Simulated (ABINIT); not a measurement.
# Completion of the band sum in GW: KZnF3 (Pm-3m), part 2 of 2

Can a closure trick stand in for empty bands in GW on KZnF3 (Pm-3m)?

ABINIT 10.8.3.22 (patched build); PBE and many-body steps on it, plane waves. Known limits of the many-body steps: not at the basis limit; d shell near the gap, gap tends to lie low; coarse k mesh.

So far. Step 3 (Screening, 2×2×2 mesh, 75 bands, screening to 122.5 eV): Local fields lower ε∞ by 5 %. On a Γ-centred mesh this coarse the value itself is usually too large, while a short band sum pulls it down. Step 4 (75 bands): The gap on the mesh goes from 3.99 eV to 7.30 eV, a correction of +3.31 eV.

## 6. 33 bands

This step: G0W0 on PBE, plane waves, norm-conserving pseudopotentials.

Input file run.abi:

```
acell 3*1.0 Angstrom
rprim 
  4.050000000000 0.000000000000 0.000000000000
  0.000000000000 4.050000000000 0.000000000000
  0.000000000000 0.000000000000 4.050000000000
ntypat 3
znucl 19 30 9
natom 5
typat 1 2 3 3 3
xred 
  0.000000000000 0.000000000000 0.000000000000
  0.500000000000 0.500000000000 0.500000000000
  0.500000000000 0.500000000000 0.000000000000
  0.000000000000 0.500000000000 0.500000000000
  0.500000000000 0.000000000000 0.500000000000
pp_dirpath "pseudos"
pseudos "K.upf, Zn.upf, F.upf"
ecut 38
ngkpt 2 2 2
nshiftk 1
shiftk 0 0 0
kptopt 1
chksymbreak 0
istwfk *1
occopt 1
irdwfk 1
optdriver 4
nband 33
gwcalctyp 0
ecutsigx 38
symsigma 1
nkptgw 2
kptgw 
  0.5000000000 0.5000000000 0.5000000000
  0.0000000000 0.0000000000 0.0000000000
bdgw 
  24 28
  23 28
ecuteps 4.5
irdscr 1
ppmodel 1
indata_prefix "in"
outdata_prefix "out"
tmpdata_prefix "tmp"
```

The run is started by

```sh
$ abinit run.abi > log
```

Numbers of over 12 decimals in the logs are rounded to 6 here.

The program printed:

```text
.Version 10.8.3.22 of ABINIT. v10.8.2 released Aug 2026.

 Symmetries : space group Pm -3 m (#221); Bravais cP (primitive cubic)
[... echo of the input left out ...]
== DATASET  1 ==================================================================
-   mpi_nproc: 1, omp_nthreads: -1 (-1 if OMP is not activated)

--- !DatasetInfo
iteration_state: {dtset: 1, }
dimensions: {natom: 5, nkpt: 4, mband: 33, nsppol: 1, nspinor: 1, nspden: 1, mpw: 5056, }
cutoff_energies: {ecut:  38.0, pawecutdg:  -1.0, }
electrons: {nelect:   5.00000000E+01, charge:   0.00000000E+00, occopt:   1.00000000E+00, tsmear:   1.00000000E-02, }

 SIGMA: Calculation of the GW corrections

 Based on a program developped by R.W. Godby, V. Olevano, G. Onida, and L. Reining.
 Incorporated in ABINIT by V. Olevano, G.-M. Rignanese, and M. Torrent.
.Using double precision arithmetic ; gwpc =  8

[... cell and pseudopotentials left out ...]
--------------------------------------------------------------------------------

 ==== K-mesh for the wavefunctions ====
 Number of points in the irreducible wedge :     4
[... list of points left out ...]
 Together with 48 symmetry operations and time-reversal symmetry
 yields     8 points in the full Brillouin Zone.

 ==== Q-mesh for screening function ====
 Number of points in the irreducible wedge :     4
[... list of points left out ...]
 Together with 48 symmetry operations and time-reversal symmetry
 yields     8 points in the full Brillouin Zone.

 vcoul_init : cutoff-mode = AUXILIARY_FUNCTION
 q-points for optical limit:   1
     1)      0.000010    0.000020    0.000030
 setmesh: FFT mesh size selected  =    45x   45x   45
          total number of points  =        91125

 Number of electrons calculated from density =   50.0000; Expected =   50.0000
[...]
number of omega for Sigma on real axis              0
 max omega for Sigma on real axis  [eV]           0.00
 zcut for avoiding poles [eV]                     0.10

 EPSILON^-1 parameters (SCR file):
 dimension of the eps^-1 matrix on file            203
 dimension of the eps^-1 matrix used               203
 number of plane-waves for wavefunctions          4945
 number of bands                                    33
 number of q-points in IBZ                           4
 number of frequencies                               2
 number of real frequencies                          1
 number of imag frequencies                          1

 matrix elements of self-energy operator (all in [eV])

 Perturbative Calculation

--- !SelfEnergy_ee
iteration_state: {dtset: 1, }
kpoint     : [   0.500,    0.500,    0.500, ]
spin       : 1
KS_gap     :    8.610
QP_gap     :   14.949
Delta_QP_KS:    6.339
data: !SigmaeeData |
     Band     E0 <VxcDFT>   SigX SigC(E0)      Z dSigC/dE  Sig(E)    E-E0       E
       24   2.046 -29.390 -36.513   3.941   0.829  -0.206 -32.028  -2.639  -0.593
       25   2.046 -29.390 -36.513   3.941   0.829  -0.206 -32.028  -2.639  -0.593
       26  10.655 -11.244  -5.750  -1.410   0.906  -0.104  -7.544   3.701  14.356
[...]
--- !SelfEnergy_ee
iteration_state: {dtset: 1, }
kpoint     : [   0.000,    0.000,    0.000, ]
spin       : 1
KS_gap     :    5.713
QP_gap     :   10.689
Delta_QP_KS:    4.976
data: !SigmaeeData |
     Band     E0 <VxcDFT>   SigX SigC(E0)      Z dSigC/dE  Sig(E)    E-E0       E
[...]
27  10.915  -9.920  -4.552  -1.415   0.906  -0.103  -6.337   3.583  14.498
       28  10.915  -9.920  -4.552  -1.415   0.906  -0.103  -6.337   3.583  14.498

== END DATASET(S) ==============================================================
================================================================================

 -outvars: echo values of variables after computation  --------
           etotal      0.0000000000E+00
            nband          33
             nkpt           4
          spgroup         221
 [... the other variables as echoed above ...]

 Calculation completed.
```

The job ended after 7.7 s (1 MPI rank of Arm Neoverse V1, shared host; peak memory 0.27 GiB).

Numbers from this step:

- G0W0 gap on the points computed: 9.661 eV
- starting gap on the mesh: 3.991 eV
- k of the valence top: 0.5, 0.5, 0.5
- k of the conduction bottom: 0, 0, 0
- Z at the valence top: 0.829
- Z at the conduction bottom: 0.895
- least direct G0W0 gap on the computed points: 10.69 eV

Against G0W0 in ABINIT (2×2×2 mesh, 75 bands, screening to 122.5 eV, Godby-Needs plasmon pole), the gap moves by +2.357 eV.

## 7. Screening, 2×2×2 mesh, 33 bands, screening to 122.5 eV

This step: RPA screening on PBE, plane waves, norm-conserving pseudopotentials.

run.abi, as its differences from that of step 6:

```diff
@@ -26,17 +26,10 @@
 irdwfk 1
-optdriver 4
+optdriver 3
 nband 33
-gwcalctyp 0
-ecutsigx 38
-symsigma 1
-nkptgw 2
-kptgw 
-  0.5000000000 0.5000000000 0.5000000000
-  0.0000000000 0.0000000000 0.0000000000
-bdgw 
-  24 28
-  23 28
 ecuteps 4.5
-irdscr 1
-ppmodel 1
+inclvkb 2
+awtr 1
+symchi 1
+gwcomp 1
+gwencomp 1.5
 indata_prefix "in"
```

The run is started by

```sh
$ abinit run.abi > log
```

The program printed:

```text
.Version 10.8.3.22 of ABINIT. v10.8.2 released Aug 2026.

 Symmetries : space group Pm -3 m (#221); Bravais cP (primitive cubic)
[... echo of the input left out ...]
== DATASET  1 ==================================================================
-   mpi_nproc: 1, omp_nthreads: -1 (-1 if OMP is not activated)

--- !DatasetInfo
iteration_state: {dtset: 1, }
dimensions: {natom: 5, nkpt: 4, mband: 33, nsppol: 1, nspinor: 1, nspden: 1, mpw: 5056, }
cutoff_energies: {ecut:  38.0, pawecutdg:  -1.0, }
[...]
--------------------------------------------------------------------------------
[... chi0 elements left out ...]
 For q-point:  0.000010 0.000020 0.000030
  dielectric constant =   1.9146
  dielectric constant without local fields =   1.9888

  Average fulfillment of the sum rule on Im[epsilon] for q-point    1 :     81.66  [%]
[... wings left out ...]
  q-point number  2        q = ( 0.500000, 0.000000, 0.000000) [r.l.u.]
--------------------------------------------------------------------------------
[... chi0 elements left out ...]
  Average fulfillment of the sum rule on Im[epsilon] for q-point    2 :     91.16  [%]

 [... 2 further q-points ...]
```

The job ended after 24 s (1 MPI rank; peak memory 0.24 GiB).

This step gave:

```
ε∞ with local fields, on this mesh, along the program's q direction : 1.915
the same without local fields                                       : 1.989
plasma frequency                                                    : 32.22 eV
plane waves in the screening matrix                                 : 203
```

## 8. 33 bands, completed

This step: G0W0 on PBE, plane waves, norm-conserving pseudopotentials.

run.abi, as its differences from that of step 7:

```diff
@@ -26,8 +26,17 @@
 irdwfk 1
-optdriver 3
+optdriver 4
 nband 33
+gwcalctyp 0
+ecutsigx 38
+symsigma 1
+nkptgw 2
+kptgw 
+  0.5000000000 0.5000000000 0.5000000000
+  0.0000000000 0.0000000000 0.0000000000
+bdgw 
+  24 28
+  23 28
 ecuteps 4.5
-inclvkb 2
-awtr 1
-symchi 1
+irdscr 1
+ppmodel 1
 gwcomp 1
```

The run is started by

```sh
$ abinit run.abi > log
```

The program printed:

```text
.Version 10.8.3.22 of ABINIT. v10.8.2 released Aug 2026.

 Symmetries : space group Pm -3 m (#221); Bravais cP (primitive cubic)
[... echo of the input left out ...]
== DATASET  1 ==================================================================
-   mpi_nproc: 1, omp_nthreads: -1 (-1 if OMP is not activated)

--- !DatasetInfo
iteration_state: {dtset: 1, }
dimensions: {natom: 5, nkpt: 4, mband: 33, nsppol: 1, nspinor: 1, nspden: 1, mpw: 5056, }
cutoff_energies: {ecut:  38.0, pawecutdg:  -1.0, }
[...]
Band     E0 <VxcDFT>   SigX SigC(E0)      Z dSigC/dE  Sig(E)    E-E0       E
[...]
27  10.915  -9.920  -4.552  -2.871   0.913  -0.096  -7.641   2.279  13.193
       28  10.915  -9.920  -4.552  -2.871   0.913  -0.096  -7.641   2.279  13.193

== END DATASET(S) ==============================================================
================================================================================

 -outvars: echo values of variables after computation  --------
           etotal      0.0000000000E+00
            nband          33
             nkpt           4
          spgroup         221
 [... the other variables as echoed above ...]

 Calculation completed.
```

The job ended after 8 s (1 MPI rank; peak memory 0.27 GiB).

Numbers from this step:

| Quantity | Value |
| --- | --- |
| G0W0 gap on the points computed | 8.321 eV |
| starting gap on the mesh | 3.991 eV |
| k of the valence top | 0.5, 0.5, 0.5 |
| k of the conduction bottom | 0, 0, 0 |
| least direct G0W0 gap on the computed points | 9.785 eV |

Against G0W0 in ABINIT (2×2×2 mesh, 75 bands, screening to 122.5 eV, Godby-Needs plasmon pole), the gap moves by +1.017 eV.

## 9. Screening, 2×2×2 mesh, 42 bands, screening to 122.5 eV

This step: RPA screening on PBE, plane waves, norm-conserving pseudopotentials.

run.abi, as its differences from that of step 8:

```diff
@@ -26,19 +26,8 @@
 irdwfk 1
-optdriver 4
-nband 33
-gwcalctyp 0
-ecutsigx 38
-symsigma 1
-nkptgw 2
-kptgw 
-  0.5000000000 0.5000000000 0.5000000000
-  0.0000000000 0.0000000000 0.0000000000
-bdgw 
-  24 28
-  23 28
+optdriver 3
+nband 42
 ecuteps 4.5
-irdscr 1
-ppmodel 1
-gwcomp 1
-gwencomp 1.5
+inclvkb 2
+awtr 1
+symchi 1
 indata_prefix "in"
```

The run is started by

```sh
$ abinit run.abi > log
```

The program printed:

```text
.Version 10.8.3.22 of ABINIT. v10.8.2 released Aug 2026.

 Symmetries : space group Pm -3 m (#221); Bravais cP (primitive cubic)
[... echo of the input left out ...]
== DATASET  1 ==================================================================
-   mpi_nproc: 1, omp_nthreads: -1 (-1 if OMP is not activated)

--- !DatasetInfo
iteration_state: {dtset: 1, }
dimensions: {natom: 5, nkpt: 4, mband: 42, nsppol: 1, nspinor: 1, nspden: 1, mpw: 5056, }
cutoff_energies: {ecut:  38.0, pawecutdg:  -1.0, }
[...]
--------------------------------------------------------------------------------
[... chi0 elements left out ...]
 For q-point:  0.000010 0.000020 0.000030
  dielectric constant =   2.2016
  dielectric constant without local fields =   2.3128

  Average fulfillment of the sum rule on Im[epsilon] for q-point    1 :     13.08  [%]
[... wings left out ...]
  q-point number  2        q = ( 0.500000, 0.000000, 0.000000) [r.l.u.]
--------------------------------------------------------------------------------
[... chi0 elements left out ...]
  Average fulfillment of the sum rule on Im[epsilon] for q-point    2 :     19.55  [%]

 [... 2 further q-points ...]
```

It took 12 s on 1 MPI rank; peak memory 0.24 GiB.

This step gave:

```yaml
eps_infinity_with_local_fields_on_this_mesh_along_the_program_s_q_direction: 2.202
the_same_without_local_fields: 2.313
plasma_frequency: 32.22 eV
plane_waves_in_the_screening_matrix: 203
```

## 10. 42 bands

This step: G0W0 on PBE, plane waves, norm-conserving pseudopotentials.

run.abi, as its differences from that of step 9:

```diff
@@ -26,8 +26,17 @@
 irdwfk 1
-optdriver 3
+optdriver 4
 nband 42
+gwcalctyp 0
+ecutsigx 38
+symsigma 1
+nkptgw 2
+kptgw 
+  0.5000000000 0.5000000000 0.5000000000
+  0.0000000000 0.0000000000 0.0000000000
+bdgw 
+  24 28
+  23 28
 ecuteps 4.5
-inclvkb 2
-awtr 1
-symchi 1
+irdscr 1
+ppmodel 1
 indata_prefix "in"
```

The run is started by

```sh
$ abinit run.abi > log
```

The program printed:

```text
.Version 10.8.3.22 of ABINIT. v10.8.2 released Aug 2026.

 Symmetries : space group Pm -3 m (#221); Bravais cP (primitive cubic)
[... echo of the input left out ...]
== DATASET  1 ==================================================================
-   mpi_nproc: 1, omp_nthreads: -1 (-1 if OMP is not activated)

--- !DatasetInfo
iteration_state: {dtset: 1, }
dimensions: {natom: 5, nkpt: 4, mband: 42, nsppol: 1, nspinor: 1, nspden: 1, mpw: 5056, }
cutoff_energies: {ecut:  38.0, pawecutdg:  -1.0, }
[...]
Band     E0 <VxcDFT>   SigX SigC(E0)      Z dSigC/dE  Sig(E)    E-E0       E
[...]
27  10.915  -9.920  -4.552  -2.101   0.896  -0.116  -6.992   2.928  13.842
       28  10.915  -9.920  -4.552  -2.101   0.896  -0.116  -6.992   2.928  13.842

== END DATASET(S) ==============================================================
================================================================================

 -outvars: echo values of variables after computation  --------
           etotal      0.0000000000E+00
            nband          42
             nkpt           4
          spgroup         221
 [... the other variables as echoed above ...]

 Calculation completed.
```

The job ended after 8.5 s (1 MPI rank; peak memory 0.28 GiB).

This step gave:

- G0W0 gap on the points computed: 8.18 eV
- starting gap on the mesh: 3.991 eV
- k of the valence top: 0.5, 0.5, 0.5
- k of the conduction bottom: 0, 0, 0
- least direct G0W0 gap on the computed points: 9.55 eV

Against G0W0 in ABINIT (2×2×2 mesh, 75 bands, screening to 122.5 eV, Godby-Needs plasmon pole), the gap moves by +0.876 eV.

## 11. Screening, 2×2×2 mesh, 42 bands, screening to 122.5 eV

This step: RPA screening on PBE, plane waves, norm-conserving pseudopotentials.

run.abi, as its differences from that of step 10:

```diff
@@ -26,17 +26,10 @@
 irdwfk 1
-optdriver 4
+optdriver 3
 nband 42
-gwcalctyp 0
-ecutsigx 38
-symsigma 1
-nkptgw 2
-kptgw 
-  0.5000000000 0.5000000000 0.5000000000
-  0.0000000000 0.0000000000 0.0000000000
-bdgw 
-  24 28
-  23 28
 ecuteps 4.5
-irdscr 1
-ppmodel 1
+inclvkb 2
+awtr 1
+symchi 1
+gwcomp 1
+gwencomp 2
 indata_prefix "in"
```

The run is started by

```sh
$ abinit run.abi > log
```

The program printed:

```text
.Version 10.8.3.22 of ABINIT. v10.8.2 released Aug 2026.

 Symmetries : space group Pm -3 m (#221); Bravais cP (primitive cubic)
[... echo of the input left out ...]
== DATASET  1 ==================================================================
-   mpi_nproc: 1, omp_nthreads: -1 (-1 if OMP is not activated)

--- !DatasetInfo
iteration_state: {dtset: 1, }
dimensions: {natom: 5, nkpt: 4, mband: 42, nsppol: 1, nspinor: 1, nspden: 1, mpw: 5056, }
cutoff_energies: {ecut:  38.0, pawecutdg:  -1.0, }
[...]
--------------------------------------------------------------------------------
[... chi0 elements left out ...]
 For q-point:  0.000010 0.000020 0.000030
  dielectric constant =   2.2083
  dielectric constant without local fields =   2.3128

  Average fulfillment of the sum rule on Im[epsilon] for q-point    1 :     99.29  [%]
[... wings left out ...]
  q-point number  2        q = ( 0.500000, 0.000000, 0.000000) [r.l.u.]
--------------------------------------------------------------------------------
[... chi0 elements left out ...]
  Average fulfillment of the sum rule on Im[epsilon] for q-point    2 :    104.33  [%]

 [... 2 further q-points ...]
```

Elapsed: 29 s, on 1 MPI rank; peak memory 0.24 GiB.

Numbers from this step:

| Item | Value |
| --- | --- |
| ε∞ with local fields, on this mesh, along the program's q direction | 2.208 |
| the same without local fields | 2.313 |
| plasma frequency | 32.22 eV |
| plane waves in the screening matrix | 203 |

## 12. 42 bands, completed

This step: G0W0 on PBE, plane waves, norm-conserving pseudopotentials.

run.abi, as its differences from that of step 11:

```diff
@@ -26,8 +26,17 @@
 irdwfk 1
-optdriver 3
+optdriver 4
 nband 42
+gwcalctyp 0
+ecutsigx 38
+symsigma 1
+nkptgw 2
+kptgw 
+  0.5000000000 0.5000000000 0.5000000000
+  0.0000000000 0.0000000000 0.0000000000
+bdgw 
+  24 28
+  23 28
 ecuteps 4.5
-inclvkb 2
-awtr 1
-symchi 1
+irdscr 1
+ppmodel 1
 gwcomp 1
```

The run is started by

```sh
$ abinit run.abi > log
```

The program printed:

```text
.Version 10.8.3.22 of ABINIT. v10.8.2 released Aug 2026.

 Symmetries : space group Pm -3 m (#221); Bravais cP (primitive cubic)
[... echo of the input left out ...]
== DATASET  1 ==================================================================
-   mpi_nproc: 1, omp_nthreads: -1 (-1 if OMP is not activated)

--- !DatasetInfo
iteration_state: {dtset: 1, }
dimensions: {natom: 5, nkpt: 4, mband: 42, nsppol: 1, nspinor: 1, nspden: 1, mpw: 5056, }
cutoff_energies: {ecut:  38.0, pawecutdg:  -1.0, }
[...]
Band     E0 <VxcDFT>   SigX SigC(E0)      Z dSigC/dE  Sig(E)    E-E0       E
[...]
27  10.915  -9.920  -4.552  -3.032   0.902  -0.109  -7.814   2.106  13.021
       28  10.915  -9.920  -4.552  -3.032   0.902  -0.109  -7.814   2.106  13.021

== END DATASET(S) ==============================================================
================================================================================

 -outvars: echo values of variables after computation  --------
           etotal      0.0000000000E+00
            nband          42
             nkpt           4
          spgroup         221
 [... the other variables as echoed above ...]

 Calculation completed.
```

It took 8.8 s on 1 MPI rank; peak memory 0.28 GiB.

Numbers from this step:

| Property | Result |
| --- | --- |
| G0W0 gap on the points computed | 7.555 eV |
| starting gap on the mesh | 3.991 eV |
| k of the valence top | 0.5, 0.5, 0.5 |
| k of the conduction bottom | 0, 0, 0 |
| least direct G0W0 gap on the computed points | 9.069 eV |

Against G0W0 in ABINIT (2×2×2 mesh, 75 bands, screening to 122.5 eV, Godby-Needs plasmon pole), the gap moves by +0.251 eV.

## 13. The runs together

Times are wall times on 1 MPI rank of Arm Neoverse V1, shared host, good to a factor of about two. A run's time includes the screening step that it read.

```
                run   mesh  bands  screening cutoff (eV)  DFT gap (eV)  gap on the mesh (eV)  direct (eV)  ε∞ used  time
           75 bands  2×2×2     75                  122.5         3.991                 7.304        9.027     2.31  39 s
           33 bands  2×2×2     33                  122.5         3.991                 9.661       10.689     1.90  15 s
33 bands, completed  2×2×2     33                  122.5         3.991                 8.321        9.785     1.91  32 s
           42 bands  2×2×2     42                  122.5         3.991                 8.180        9.550     2.20  20 s
42 bands, completed  2×2×2     42                  122.5         3.991                 7.555        9.069     2.21  37 s
```

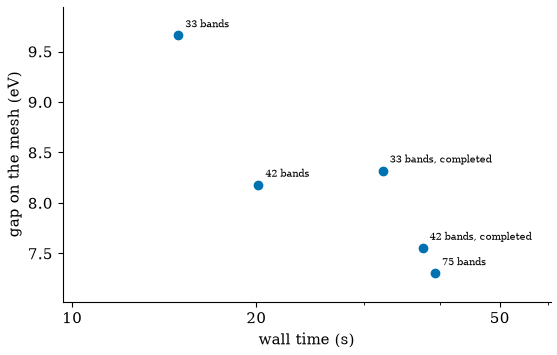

Result against wall time.

## 14. Summary of results

| Item | Value |
| --- | --- |
| 75 bands | 7.304 eV |
| 33 bands | 9.661 eV |
| 33 bands, completed | 8.321 eV |
| 42 bands | 8.180 eV |
| 42 bands, completed | 7.555 eV |

33 bands: +2.357 eV against 75 bands. 33 bands, completed: +1.017 eV against 75 bands. 42 bands: +0.876 eV against 75 bands. 42 bands, completed: +0.251 eV against 75 bands. The row with most bands is itself short of the limit, so it is no exact reference, and agreement of a truncated run with it can be a cancellation between the edges. In the G0W0 runs levels were corrected at 2 k points alone, so a gap called «on the mesh» is the least over those, and an edge elsewhere would be missed. The 2×2×2 mesh is coarse for this cell, which bears on the long-range parts of exchange and screening. This is the ideal cubic cell; many perovskites, halides above all, are cubic only on average, and local tilts or off-centring can widen the gap. A d shell, filled or nearly so, lies near the gap. One-shot GW converges very slowly in bands there, not always from below, and on a semilocal start the gap tends to come out low; starts rich in exact exchange can overshoot instead.

[Paths, hosts, dates, memory and timing lines, banners, echoed tables and standing remarks are left out of the program output.]

[Logs are printed without paths, hosts, clocks, repeated set-up lines and the standing remarks that a program may print on its own settings, such as how far it seeks lower states.]

[Runs of the session that timed out or met a known fault of the program may be left out.]

[Hosts, paths, dates, database ids (printed as entryN), source tags and the programs' standing remarks are cut or masked in the printed files.]

[G0W0 gaps are taken among the corrected bands and points alone; a level outside them can change the order at an edge.]

[Where the unnamed code stands beside ABINIT at settings called matched, ABINIT's density can come from a denser mesh and the files from another edition; pairs whose starting gaps differed by over 0.03 eV were left out, so agreement reads better than it is.]
